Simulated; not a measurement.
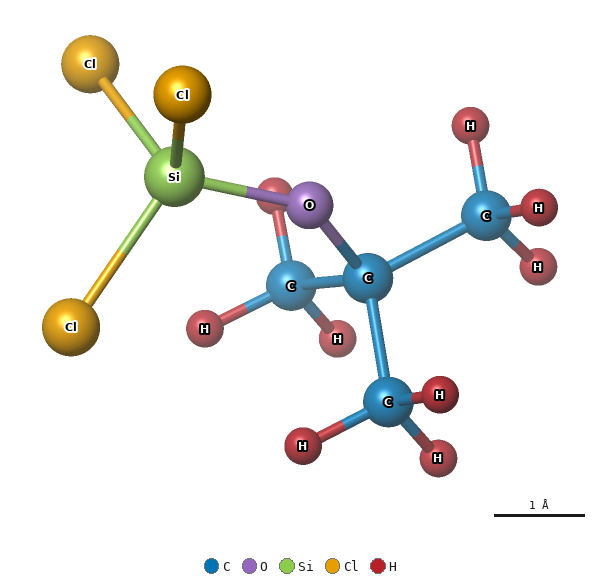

The input geometry (ball-and-stick view, seen at a tilt). Bond lengths as drawn: Cl–Si 2.02 to 2.04 Å, C–C 1.52 Å, C–H 1.09 Å, C–O 1.44 Å and O–Si 1.60 Å.

# C₄H₉Cl₃OSi: single-point calculation

System: C₄H₉Cl₃OSi, multiplicity 3.
Method: UKS B97/cc-pVTZ-rifit.

Some settings of this run were made unusual or wrong on purpose. The geometry comes from this level: PBE0-D4/def2-TZVP.

## What the program printed
```
Functional definition: B97
  name "B97"
  cite "Becke, J. Chem. Phys. 107, 8554 (1997) doi:10.1063/1.475007"
  parameter cx = 0.1943
  parameter cx0 = 0.8094
  parameter cx1 = 0.5073
  parameter cx2 = 0.7481
  parameter css0 = 0.1737
  parameter css1 = 2.3487
  parameter css2 = -2.4868
  parameter cos0 = 0.9454
  parameter cos1 = 0.7471
  parameter cos2 = -4.5961
  exchange = spin_sum(e_x_unif_s*poly(b97_u_x, cx0, cx1, cx2)) + cx*exact_x
  correlation = spin_sum(e_c_pw_same_spin*poly(b97_u_same, css0, css1, css2))
      + integral(e_c_pw_opposite_spin*poly(b97_u_opposite, cos0, cos1, cos2))
3728 factors; their error is unknown
mean field evaluation 1: about -51027.3488 eV, gradient 3.7e1 eV
mean field evaluation 2: about -51007.3488 eV, gradient 7.5e1 eV
mean field evaluation 4: about -51033.4459 eV, gradient 4.0e0 eV
mean field evaluation 8: about -51033.6085 eV, gradient 9.0e-1 eV
mean field evaluation 16: about -51033.6135 eV, gradient 8.7e-2 eV
mean field evaluation 32: about -51033.6205 eV, gradient 2.4e-5 eV
mean field evaluation 64: about -51033.4139 eV, gradient 3.6e0 eV
mean field evaluation 96: about -51033.6109 eV, gradient 1.1e-1 eV
mean field -51033.62049360 eV, -1875.4509613093 hartree, gradient 9.3e-6 eV, S^2 2.004539; 9 other end points of the search recorded, 0 dependent functions left out
the calculation of the forces begins
reference -51033.62050734 eV, -1875.4509618144 hartree; 54, 52 occupied and 1109, 1111 virtual orbitals, 3728 factors
Total energy: -51033.62050734 eV, -1875.4509618144 hartree
Atom 0 at     0.497291    -0.240044    -1.379070 Å, force     0.020001    -0.067872    -0.356475 eV/Å
Atom 1 at     0.312207    -0.349213     0.124170 Å, force     0.000068     0.330373     0.206051 eV/Å
Atom 2 at     1.652587    -0.452502     0.827688 Å, force     0.378410    -0.014329     0.256286 eV/Å
Atom 3 at    -0.586183    -1.518600     0.485858 Å, force    -0.258136    -0.375379     0.190452 eV/Å
Atom 4 at    -0.299920     0.849559     0.646416 Å, force     0.781392    -1.381963    -0.344064 eV/Å
Atom 5 at    -1.344692     1.937195     0.124414 Å, force     0.700278    -1.435510    -0.170237 eV/Å
Atom 6 at    -0.524945     3.210136    -1.235953 Å, force     1.928476     1.962457    -2.587356 eV/Å
Atom 7 at    -2.991889     1.102025    -0.740071 Å, force    -2.051967    -1.769421    -1.236942 eV/Å
Atom 8 at    -1.930141     3.013420     1.735917 Å, force    -1.228246     2.280347     4.022914 eV/Å
Atom 9 at    -0.463146    -0.142051    -1.890659 Å, force     0.169291    -0.010226     0.190057 eV/Å
Atom 10 at     1.119247     0.619608    -1.633901 Å, force    -0.176320    -0.082930     0.107303 eV/Å
Atom 11 at     0.985970    -1.140518    -1.756518 Å, force    -0.113838     0.166374     0.093657 eV/Å
Atom 12 at     2.176117    -1.358057     0.514463 Å, force    -0.151879     0.161146     0.056658 eV/Å
Atom 13 at     2.275958     0.410846     0.588211 Å, force    -0.226519    -0.171913     0.031356 eV/Å
Atom 14 at     1.510872    -0.487930     1.909100 Å, force     0.000156     0.007073    -0.298157 eV/Å
Atom 15 at    -0.125242    -2.457863     0.172816 Å, force    -0.071727     0.233087     0.040109 eV/Å
Atom 16 at    -0.745150    -1.553381     1.565043 Å, force     0.064662     0.048153    -0.290961 eV/Å
Atom 17 at    -1.556341    -1.431130    -0.006023 Å, force     0.234926     0.114334     0.084988 eV/Å
Dipole moment:     0.096168    -0.280489     0.006562 e Å
```

This output came from the following input.

## Input
```yaml
crystal:
  periodic: [false, false, false]
  atoms:
    - {symbol: C, position_ang: [0.497291, -0.240044, -1.379070]}
    - {symbol: C, position_ang: [0.312207, -0.349213, 0.124170]}
    - {symbol: C, position_ang: [1.652587, -0.452502, 0.827688]}
    - {symbol: C, position_ang: [-0.586183, -1.518600, 0.485858]}
    - {symbol: O, position_ang: [-0.299920, 0.849559, 0.646416]}
    - {symbol: Si, position_ang: [-1.344692, 1.937195, 0.124414]}
    - {symbol: Cl, position_ang: [-0.524945, 3.210136, -1.235953]}
    - {symbol: Cl, position_ang: [-2.991889, 1.102025, -0.740071]}
    - {symbol: Cl, position_ang: [-1.930141, 3.013420, 1.735917]}
    - {symbol: H, position_ang: [-0.463146, -0.142051, -1.890659]}
    - {symbol: H, position_ang: [1.119247, 0.619608, -1.633901]}
    - {symbol: H, position_ang: [0.985970, -1.140518, -1.756518]}
    - {symbol: H, position_ang: [2.176117, -1.358057, 0.514463]}
    - {symbol: H, position_ang: [2.275958, 0.410846, 0.588211]}
    - {symbol: H, position_ang: [1.510872, -0.487930, 1.909100]}
    - {symbol: H, position_ang: [-0.125242, -2.457863, 0.172816]}
    - {symbol: H, position_ang: [-0.745150, -1.553381, 1.565043]}
    - {symbol: H, position_ang: [-1.556341, -1.431130, -0.006023]}
basis:
  gaussian: {orbitals: cc-pVTZ-rifit, point_charges: [{charge: 0.50, position_ang: [5.958, -0.964, -0.318]}]}
magnetization: {spin_polarized: true, initial_magnetization: 2}
hamiltonian: {xc: {name: B97}}
output: {forces: true}
```

Launched with:
```bash
dft run in.yaml --threads 4 --pin off --events-out ev --progress --plain --max-ram 66560MiB --backend cuda --devices 0, --max-vram 37GiB
```

## What the run reported

- outcome: converged
- total energy: −51033.6205 eV
- ⟨S²⟩: 2.005
- SCF solution under orbital rotations: stable
- largest force (length of the vector): 4.785 eV/Å
- dipole moment: 1.42 D
- hardware: 4 CPU threads, shared host
- wall time: 35 s (CPU time 57 s)
- peak memory: 2.7 GiB

## What went wrong

This input holds a deliberate fault: basis. The run converged all the same; its numbers are those of the faulty input and shouldn't be used.

Hardware used: one NVIDIA H100 GPU, with 4 threads of AMD EPYC 7R13. The machine and GPU were shared, and the program was a development build.
